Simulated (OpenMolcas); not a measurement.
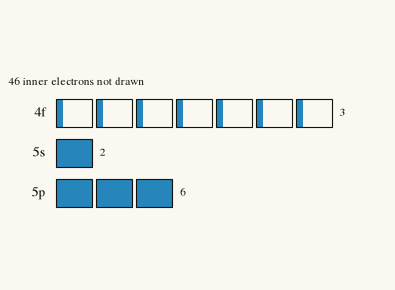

The outer shells of the leading configuration of the lowest level: a box for each of the 2l + 1 orbitals, shaded by the share of the shell that is filled, with the electron count at the right.

## Run report: Nd³⁺, multiconfigurational calculation (part 1 of 2)

- system: Nd³⁺, among 7 point charges of −0.25 e at 2.61 Å, pentagonal bipyramid (D5h), axial distortion 1.07, whose field is part of the energies.
- method: state-averaged CASSCF, active space 3 electrons in the shell 4f, basis ANO-RCC-VDZP, DKH2 scalar Hamiltonian, spin-orbit coupling by RASSI with atomic mean-field integrals (OpenMolcas)

### Input file
```
&GATEWAY
Coord
1

Nd 0.0 0.0 0.0
Basis=ANO-RCC-VDZP
Group=NoSym
NoMove
AngMom=0.0 0.0 0.0
AMFI
XField
7 Angstrom 0
2.610000 0.000000 0.000000 -0.250000
0.806534 2.482258 0.000000 -0.250000
-2.111534 1.534120 0.000000 -0.250000
-2.111534 -1.534120 0.000000 -0.250000
0.806534 -2.482258 0.000000 -0.250000
0.000000 0.000000 2.792700 -0.250000
0.000000 0.000000 -2.792700 -0.250000
&SEWARD
&RASSCF
FileOrb=start.orb
Symmetry=1
Spin=4
nActEl=3 0 0
Inactive=27
Ras2=7
CIRoot=35 35 1
SDav=35
CIMx=300
Iter=120 100
PrWF=0.3
OrbListing=Nothing
MaxOrb=0
>>> COPY $Project.JobIph JOB001
&RASSCF
FileOrb=start.orb
Symmetry=1
Spin=2
nActEl=3 0 0
Inactive=27
Ras2=7
CIRoot=112 112 1
SDav=112
CIMx=300
Iter=120 100
PrWF=0.3
OrbListing=Nothing
MaxOrb=0
CIOnly
>>> COPY $Project.JobIph JOB002
&RASSI
NrOfJobIphs=2 35 89
1 2 3 4 5 6 7 8 9 10 11 12 13 14 15 16 17 18 19 20 21 22 23 24 25 26 27
28 29 30 31 32 33 34 35
1 2 3 4 5 6 7 8 9 10 11 12 13 14 15 16 17 18 19 20 21 22 23 24 25 26 27
28 29 30 31 32 33 34 35 36 37 38 39 40 41 42 43 44 45 46 47 48 49 50 51
52 53 54 55 56 57 58 59 60 61 62 63 64 65 66 67 68 69 70 71 72 73 74 75
76 77 78 79 80 81 82 83 84 85 86 87 88 89
IphNames
JOB001
JOB002
EJob
SpinOrbit
DIPRint=1.0
SOCoupling=1000.0
Subsets=2
Property=9
'ANGMOM' 1 'ANGMOM' 2 'ANGMOM' 3 'MLTPL  1' 1 'MLTPL  1' 2 'MLTPL  1' 3
'AMFI' 1 'AMFI' 2 'AMFI' 3
SOProperty=3
'ANGMOM' 1 'ANGMOM' 2 'ANGMOM' 3
```

The file start.orb holds starting orbitals from an earlier step. A driver script formed the levels outside the program, from RASSI's spin-orbit matrix and the active-space energies, averaged over the components of each term or state.

Hardware: 1 CPU thread, shared host.

Run as:
```bash
OMP_NUM_THREADS=1 MOLCAS_MEM=2252 MOLCAS_PROJECT=a pymolcas a.inp > a.log  # once for each step of the input, in one work folder
```

### Output (extracts)
```
--- SEWARD ---
Basis set label: ND.ANO-RCC...7S6P4D2F1G.

      Electronic valence basis set:
      ------------------
      Associated Effective Charge  60.000000 au
      Associated Actual Charge     60.000000 au
      Nuclear Model: Point charge

      Shell  nPrim  nBasis  Cartesian Spherical Contaminant
         s      25       7        X
         p      22       6        X
         d      15       4                 X
         f      11       2                 X
         g       4       1                 X
                  Relativistic Douglas-Kroll-Hess integrals:
                    - DKH order of Hamiltonian: 2
                    - DKH order of Properties : 0
                  Atomic mean-field integrals
--- RASSCF ---
Wave function specifications:
      -----------------------------

      Number of closed shell electrons          54
      Number of electrons in active shells       3
      Max number of holes in RAS1 space          0
      Max nr of electrons in RAS3 space          0
      Number of inactive orbitals               27
      Number of active orbitals                  7
      Number of secondary orbitals              34
      Spin quantum number                      1.5
      State symmetry                             1
Orbital specifications:
      -----------------------

      Symmetry species                           1
                                                 a
      Frozen orbitals                            0
      Inactive orbitals                         27
      Active orbitals                            7
      RAS1 orbitals                              0
      RAS2 orbitals                              7
      RAS3 orbitals                              0
      Secondary orbitals                        34
      Deleted orbitals                           0
      Number of basis functions                 68
      Number of CSFs                            35
      Number of root(s) required                35
      Iter CI   SX   CI       RASSCF       Energy    max ROT     max BLB   max BLB  Level Ln srch  Step   QN
          iter iter root      energy       change     param      element    value   shift minimum  type update
 Nr of preliminary CI iterations:   1
      Total energies have been shifted. Add                -9000.00 au
        1   1    7    0  -615.62351612    0.00E+00  -8.31E-02   26  41 1 -2.01E-01*  0.27   0.00    SX    NO
        2   1    6    0  -615.70405772   -8.05E-02* -3.55E-02   23  52 1  6.68E-02*  0.49   0.00    SX    NO
        3   1    6    0  -615.71197670   -7.92E-03* -7.97E-03   21  50 1 -1.67E-02*  0.42   0.00    SX    NO
        4   1    6    0  -615.71269254   -7.16E-04* -3.58E-03   23  52 1  5.97E-03*  0.44   0.00    SX    NO
        5   1    5    0  -615.71276809   -7.56E-05* -5.55E-04   21  50 1 -1.80E-03*  0.44   0.81    QN   YES
        6   1    5    0  -615.71277639   -8.30E-06*  1.65E-04   26  38 1  5.09E-04*  0.44   1.14    QN   YES
        7   1    4    0  -615.71277674   -3.45E-07*  2.79E-05   26  38 1  7.08E-05   0.44   1.13    QN   YES
        8   1    3    0  -615.71277675   -8.68E-09   2.67E-06   26  30 1 -6.53E-06   0.44   1.05    QN   YES
      Convergence after  8 iterations
        9   1    3    0  -615.71277675   -1.07E-10   2.67E-06   26  30 1 -3.02E-06   0.44   1.05    QN   YES
      Natural orbitals and occupation numbers for root  1
      sym 1:   0.280438   0.784629   0.664889   0.664889   0.162359   0.280438   0.162358
      Natural orbitals and occupation numbers for root  2
      sym 1:   0.413731   0.577435   0.035403   0.769542   0.586269   0.230458   0.387162
      Natural orbitals and occupation numbers for root  3
      sym 1:   0.586270   0.577436   0.769542   0.413730   0.035403   0.387161   0.230458
::    RASSCF root number  1 Total energy:  -9615.77957346
::    RASSCF root number  2 Total energy:  -9615.77955434
::    RASSCF root number  3 Total energy:  -9615.77955434
::    RASSCF root number  4 Total energy:  -9615.77950208
::    RASSCF root number  5 Total energy:  -9615.77950208
::    RASSCF root number  6 Total energy:  -9615.77943130
::    RASSCF root number  7 Total energy:  -9615.77943130
::    RASSCF root number  8 Total energy:  -9615.77936396
::    RASSCF root number  9 Total energy:  -9615.77936396
::    RASSCF root number 10 Total energy:  -9615.77934276
::    RASSCF root number 11 Total energy:  -9615.77934276
::    RASSCF root number 12 Total energy:  -9615.77932603
::    RASSCF root number 13 Total energy:  -9615.77932603
::    RASSCF root number 14 Total energy:  -9615.71301656
::    RASSCF root number 15 Total energy:  -9615.71301656
::    RASSCF root number 16 Total energy:  -9615.71277873
::    RASSCF root number 17 Total energy:  -9615.71272131
::    RASSCF root number 18 Total energy:  -9615.71272131
::    RASSCF root number 19 Total energy:  -9615.71266071
::    RASSCF root number 20 Total energy:  -9615.71266071
::    RASSCF root number 21 Total energy:  -9615.71265519
::    RASSCF root number 22 Total energy:  -9615.67482296
::    RASSCF root number 23 Total energy:  -9615.67482296
::    RASSCF root number 24 Total energy:  -9615.67474389
::    RASSCF root number 25 Total energy:  -9615.67474389
::    RASSCF root number 26 Total energy:  -9615.67462643
::    RASSCF root number 27 Total energy:  -9615.67462643
::    RASSCF root number 28 Total energy:  -9615.67461700
::    RASSCF root number 29 Total energy:  -9615.67461700
::    RASSCF root number 30 Total energy:  -9615.67456232
--- RASSCF ---
Wave function specifications:
      -----------------------------

      Number of closed shell electrons          54
      Number of electrons in active shells       3
      Max number of holes in RAS1 space          0
      Max nr of electrons in RAS3 space          0
      Number of inactive orbitals               27
      Number of active orbitals                  7
      Number of secondary orbitals              34
      Spin quantum number                      0.5
      State symmetry                             1
Orbital specifications:
      -----------------------

      Symmetry species                           1
                                                 a
      Frozen orbitals                            0
      Inactive orbitals                         27
      Active orbitals                            7
      RAS1 orbitals                              0
      RAS2 orbitals                              7
      RAS3 orbitals                              0
      Secondary orbitals                        34
      Deleted orbitals                           0
      Number of basis functions                 68
      Number of CSFs                           112
      Number of root(s) required               112
      Iter CI   SX   CI       RASSCF       Energy    max ROT     max BLB   max BLB  Level Ln srch  Step   QN
          iter iter root      energy       change     param      element    value   shift minimum  type update
 Nr of preliminary CI iterations:   1
        1   1    0    0 -9615.61196204    0.00E+00   0.00E+00   31  58 1 -6.71E-03*  0.00   0.00    SX    NO
      Natural orbitals and occupation numbers for root  1
      sym 1:   0.391492   0.440884   0.453730   0.440884   0.427788   0.391492   0.453730
      Natural orbitals and occupation numbers for root  2
      sym 1:   0.391492   0.440884   0.453730   0.440884   0.427789   0.391492   0.453730
      Natural orbitals and occupation numbers for root  3
      sym 1:   0.425687   0.452877   0.438026   0.452877   0.396253   0.438026   0.396253
::    RASSCF root number  1 Total energy:  -9615.71384317
::    RASSCF root number  2 Total energy:  -9615.71384317
::    RASSCF root number  3 Total energy:  -9615.71381464
::    RASSCF root number  4 Total energy:  -9615.71380406
::    RASSCF root number  5 Total energy:  -9615.71380406
::    RASSCF root number  6 Total energy:  -9615.71377839
::    RASSCF root number  7 Total energy:  -9615.71377839
::    RASSCF root number  8 Total energy:  -9615.71376406
::    RASSCF root number  9 Total energy:  -9615.71376406
::    RASSCF root number 10 Total energy:  -9615.71375547
::    RASSCF root number 11 Total energy:  -9615.71375547
::    RASSCF root number 12 Total energy:  -9615.69223704
::    RASSCF root number 13 Total energy:  -9615.69223704
::    RASSCF root number 14 Total energy:  -9615.69208912
::    RASSCF root number 15 Total energy:  -9615.69208912
::    RASSCF root number 16 Total energy:  -9615.69199757
::    RASSCF root number 17 Total energy:  -9615.69199757
::    RASSCF root number 18 Total energy:  -9615.69194834
::    RASSCF root number 19 Total energy:  -9615.69194834
::    RASSCF root number 20 Total energy:  -9615.69193306
::    RASSCF root number 21 Total energy:  -9615.68075234
::    RASSCF root number 22 Total energy:  -9615.68072644
::    RASSCF root number 23 Total energy:  -9615.68072644
::    RASSCF root number 24 Total energy:  -9615.68065217
::    RASSCF root number 25 Total energy:  -9615.68065217
::    RASSCF root number 26 Total energy:  -9615.68053932
::    RASSCF root number 27 Total energy:  -9615.68053932
::    RASSCF root number 28 Total energy:  -9615.68040302
::    RASSCF root number 29 Total energy:  -9615.68040302
::    RASSCF root number 30 Total energy:  -9615.68026295
```

(Continued in part 2.) Outcome of the run: converged.

Run time: the OpenMolcas run behind this took 37 s of wall time on one thread (processor not recorded).
